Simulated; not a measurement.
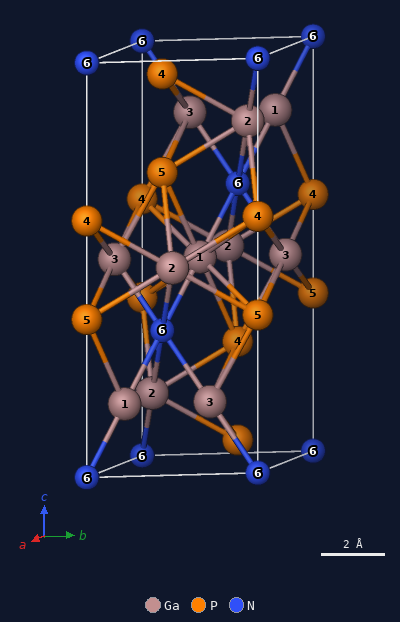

Figure 1. The structure (ball-and-stick view of the cell 3 times as large as that of the calculation, set on its symmetry axes, seen slightly off an axis; atoms are numbered from 1 in the order of the input). An atom can appear more than once, as a periodic image.

# Run report: Ga3P2N, single-point calculation

- system: Ga3P2N (R-3m, 6 atoms in the cell)
- method: DFT PBE, scalar-relativistic, plane waves, PAW, no spin polarisation

The structure was made by a generator, so it may or may not be a known phase. Figures and captions count atoms from 1; the log counts them from 0 in places.

Input file:
```yaml
crystal:
  lattice:
    - [2.77682519, 1.60320077, 4.4370609]
    - [-2.77682519, 1.60320077, 4.4370609]
    - [0.0, -3.20640154, 4.4370609]
  atoms:
    - { symbol: Ga, position: [0.0, 0.5, 0.0] }
    - { symbol: Ga, position: [0.5, 0.0, 0.0] }
    - { symbol: Ga, position: [0.0, 0.0, 0.5] }
    - { symbol: P, position: [0.61887819, 0.61887819, 0.61887819] }
    - { symbol: P, position: [0.38112181, 0.38112181, 0.38112181] }
    - { symbol: "N", position: [0.0, 0.0, 0.0] }
basis:
  ecutwfc: 420
kpoints:
  mp_grid: { grid: [6, 6, 6] }
hamiltonian:
  xc: pbe
scf:
  occupations: { method: gaussian, width: 0.1 }
  lower_state_search: "off"
output:
  forces: true
  stress: true
  eigenvalues: true
```

Hardware: 1 thread of Intel Xeon @ 2.50GHz (Skylake/Cascade Lake), 189 GiB of memory available, shared host.

Launched with:
```bash
dft run input.yaml --threads 1 --pin off --max-ram 2560MiB --backend cpu --events-out ev --progress --plain --runs-dir out
```

Output:
```
Engine: dft, x86_64-unknown-linux-gnu
Pseudopotentials: kind: paw
Pseudopotential: Ga, paw, valence charge 13, recommended cutoff 420 eV (normal), Ga.paw
Pseudopotential: P, paw, valence charge 5, recommended cutoff 420 eV (normal), P.paw
Pseudopotential: N, paw, valence charge 5, recommended cutoff 420 eV (normal), N.paw
Functional definition: PBE
  parameter kappa = 0.804
  parameter beta = 0.06672455060314922
  exchange = pbe_x(kappa = kappa, mu = beta*pi^2/3)
  correlation = pbe_c(beta = beta)
Crystal: 6 atoms, lattice volume = 118.518 Å³
Basis set: ecut = 420 eV, 2313 PW (Γ), exchange–correlation on 80×80×80 points (8 copies of the dense FFT grid, shifted against one another)
Bands: 33, of which v1, the nominal top of the filled ones, is band 27 counted from 1 (26 counted from 0)
Symmetry: 12 space group operations
Space group: R-3m (ITA 166), of the structure as read, at distance tolerance 4.9e-5 Å
k-points: 32 of 216
Non-local potential: Ga, projectors of the file, l = 0: 2, l = 1: 2, l = 2: 3, l = 3: 1
Non-local potential: P, projectors of the file, l = 0: 2, l = 1: 2, l = 2: 2
Non-local potential: N, projectors of the file, l = 0: 2, l = 1: 2, l = 2: 1
PAW form: soft (Blöchl's): semilocal exchange-correlation on the pseudo side does not see the compensation charge
PAW one-centre angular grid: Ga, 590 points (default); XC on 64 Gauss nodes
PAW one-centre angular grid: P, 110 points (default); XC on 64 Gauss nodes
PAW one-centre angular grid: N, 110 points (default); XC on 64 Gauss nodes
Initial density: superposition of atomic densities (neutral atoms: chi_scale 0, normalization atom), corrected by the library's trained network
Initial wavefunctions: pseudopotential atomic-orbital guess
Functional: x = pbe(κ = 0.804, μ = 0.2195149727645171), c = pbe(β = 0.06672455060314922)
SCF iter   1: F=—  HF=-13237.246910 eV  |F-HF|=—  |Δ(HF+E_count)|=         —  Δρ=3.25e-3  dr2=2.79e-2  ethr=1.77e-3  ⟨swp⟩=6.8  Hψ=4537  notcnv=0
preconditioner: auto → Kerker (q_TF=auto, 2.393 Å⁻¹)  [metal: Δε(μ)=0.009 eV  Ē_g=11.963 eV  σ=0.100 eV  W_gap=0.05  n_scr=26 (ndim 8)  ℏωp=25.1 eV  f_vac=0.000  D(μ)=4.98/eV (n_scr^D=50)]
SCF iter   2: F=—  HF=-13237.242072 eV  |F-HF|=—  |Δ(HF+E_count)|=   4.84e-3  Δρ=1.83e-3  dr2=9.12e-3  ethr=5.17e-5  ⟨swp⟩=2.0  Hψ=1452  notcnv=0
SCF iter   3: F=—  HF=-13237.241449 eV  |F-HF|=—  |Δ(HF+E_count)|=   6.23e-4  Δρ=8.76e-4  dr2=9.37e-4  ethr=1.69e-5  ⟨swp⟩=2.0  Hψ=1820  notcnv=0
SCF iter   4: F=—  HF=-13237.240749 eV  |F-HF|=—  |Δ(HF+E_count)|=   7.00e-4  Δρ=2.55e-4  dr2=7.73e-5  ethr=1.73e-6  ⟨swp⟩=2.0  Hψ=1889  notcnv=0
SCF iter   5: F=—  HF=-13237.240746 eV  |F-HF|=—  |Δ(HF+E_count)|=   2.47e-6  Δρ=8.94e-5  dr2=7.94e-6  ethr=1.43e-7  ⟨swp⟩=2.0  Hψ=1925  notcnv=0
SCF iter   6: F=—  HF=-13237.240743 eV  |F-HF|=—  |Δ(HF+E_count)|=   3.69e-6  Δρ=3.35e-5  dr2=1.22e-6  ethr=1.47e-8  ⟨swp⟩=2.0  Hψ=1918  notcnv=0
SCF iter   7: F=-13237.240742 eV  HF=-13237.240742 eV  |F-HF|=8.39e-8  |Δ(HF+E_count)|=   3.81e-7  Δρ=5.84e-6  dr2=7.75e-8  ethr=1.85e-10  ⟨swp⟩=7.6  Hψ=5477  notcnv=0
SCF 1 converged in 7 iterations: F = -13237.240742 eV  dr2 = 7.75e-8
  greatest PAW one-centre occupation: 0.995 electrons in one spin orbital (limit 2), on the Ga atom at site 2 (counted from 0), in its partial waves of l = 2
```

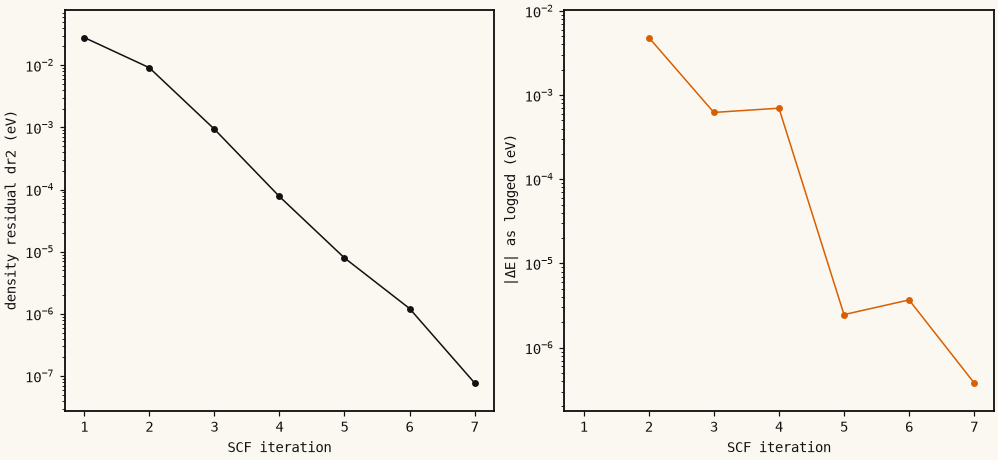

Figure 2. Convergence of the self-consistent field: density residual dr2 and size of the energy change against the SCF iteration. The residual falls at every step.

```
SCF converged after 7 iterations
Free energy (F): -13237.240742 eV
Harris-Foulkes:  -13237.240742 eV  (|F-HF|=8.39e-8)
Internal energy: -13237.215244 eV  (E = F + TS)
E sigma→0 (E₀):  -13237.227993 eV
Entropy (-TS):   -0.025498 eV (-4.250 meV/atom)
Fermi energy:    6.553576 eV
--- Per-component energies (eV) ---
  E_band       = -202.154012
  E_kinetic    = 584.106226
  E_local      = -6761.277493  (includes V_loc(G=0)·N_el)
  E_nonlocal   = 1383.140835
  E_hartree    = 3100.421080
  E_xc         = -377.609734
  E_vxc        = -354.297521  (∫ρ·V_xc dr)
  E_paw        = -7223.653819  (= ΣΔE_a)
  E_vpaw       = -1254.684417  (= ΣTr[D̂ρ^β])
  E_aug_tail   = -0.000304  (compensation charges beyond the density's cutoff)
  E_ewald      = -3942.342035
  E_smearing   = -0.025498  (= −TS)
  E_closure    = 0.000000  (closes the sum)
  Σ components = -13237.240742   (vs F -13237.240742, Δ=0.00e0)
--- Forces (eV/Å), atoms counted from 1 ---
  atom   1  Ga     0.00000000    -0.00000000    -0.00000000
  atom   2  Ga     0.00000000    -0.00000000     0.00000000
  atom   3  Ga    -0.00000000     0.00000000    -0.00000000
  atom   4  P     -0.00000000    -0.00000000    -0.56897293
  atom   5  P      0.00000000     0.00000000     0.56897293
  atom   6  N     -0.00000000     0.00000000     0.00000000
  max |Σ_I F_I| component: 2.31e-18 eV/Å
--- Stress (GPa, compression-positive) ---
       -7.869005       0.000000      -0.000000
        0.000000      -7.869005      -0.000000
       -0.000000      -0.000000     -17.945168
  P = ⅓ Tr σ = -11.2277 GPa (-112.277 kbar)
--- Band table (eV; the first three rows and the last of 32) ---
  k-point 0: bands = ["-8.3874", "-8.3063", "-8.3063", "-8.2624", "-8.1747", "-8.1379", "-8.1379", "-8.0449", "-8.0449", "-8.0298", "-7.9980", "-7.9980", "-7.9589", "-7.9589", "-7.8775", "-6.2569", "-3.9248", "-1.8442", "0.7168", "3.0171", "3.4717", "3.4717", "3.7001", "3.7001", "3.8277", "4.1607", "5.3834", "5.3834", "5.8334", "5.8334", "8.5514", "9.2929", "9.2929"]
  k-point 1: bands = ["-8.3648", "-8.2998", "-8.2806", "-8.2484", "-8.1667", "-8.1375", "-8.1302", "-8.0543", "-8.0461", "-8.0351", "-8.0116", "-8.0000", "-7.9832", "-7.9637", "-7.9002", "-6.1781", "-3.9410", "-1.9636", "0.5177", "2.0322", "3.0405", "3.2728", "3.5380", "4.3474", "4.3510", "4.5984", "5.4260", "5.8581", "6.4859", "6.7082", "8.4876", "8.7964", "9.4191"]
  k-point 2: bands = ["-8.3250", "-8.2657", "-8.2158", "-8.2108", "-8.1449", "-8.1305", "-8.1095", "-8.0834", "-8.0542", "-8.0497", "-8.0495", "-8.0435", "-8.0038", "-7.9987", "-7.9341", "-5.9999", "-3.9699", "-2.2454", "0.0882", "1.2528", "2.8343", "3.1153", "3.6807", "3.8213", "5.0394", "5.5253", "6.4248", "6.8167", "7.0442", "7.1618", "8.2582", "9.2644", "9.8509"]
  k-point 31: bands = ["-8.3859", "-8.3060", "-8.3060", "-8.2210", "-8.1639", "-8.1353", "-8.1353", "-8.0466", "-8.0466", "-8.0307", "-7.9989", "-7.9989", "-7.9620", "-7.9620", "-7.8775", "-5.9585", "-3.2986", "-3.1275", "-1.1437", "2.9522", "2.9522", "3.0838", "3.0838", "4.3656", "5.0746", "6.3876", "6.3876", "7.1728", "7.4762", "7.8490", "7.8490", "8.7908", "8.7908"]
```

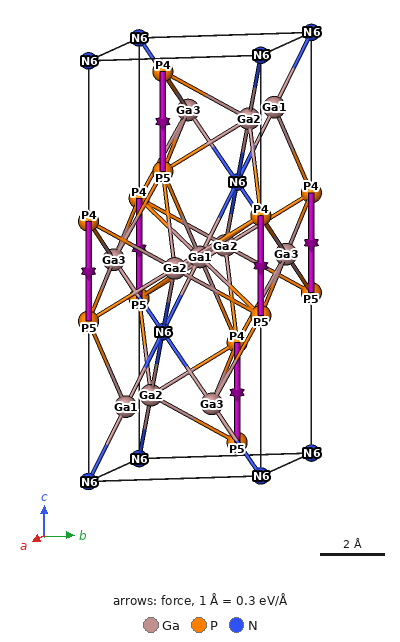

Figure 3. Forces on the atoms as pink arrows (ball-and-stick view of the cell 3 times as large as that of the calculation, set on its symmetry axes, seen slightly off an axis; atoms are numbered from 1 in the order of the input). The largest act on P4, P5 (0.57 eV/Å). The geometry is not a stationary point of this energy.

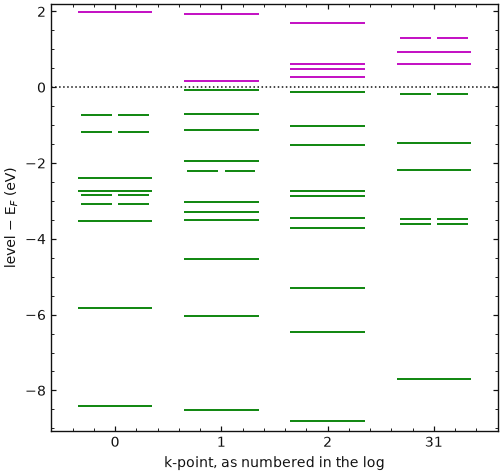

Figure 4. Kohn–Sham levels near the Fermi level (dotted) at the few k-points that the log prints; levels within 0.02 eV of each other stand side by side. The system is metallic on the full mesh.

Key numbers:

- outcome: converged
- space group (tolerance 0.01 Å): R-3m (166)
- electrons treated: 54
- free energy: −13237.2407 eV
- Fermi energy: 6.554 eV
- gap on the k-point mesh: none (metallic)
- pressure: −11.23 GPa
- largest force (length of the vector): 0.569 eV/Å
- wall time: 14 s
- peak memory: 0.45 GiB
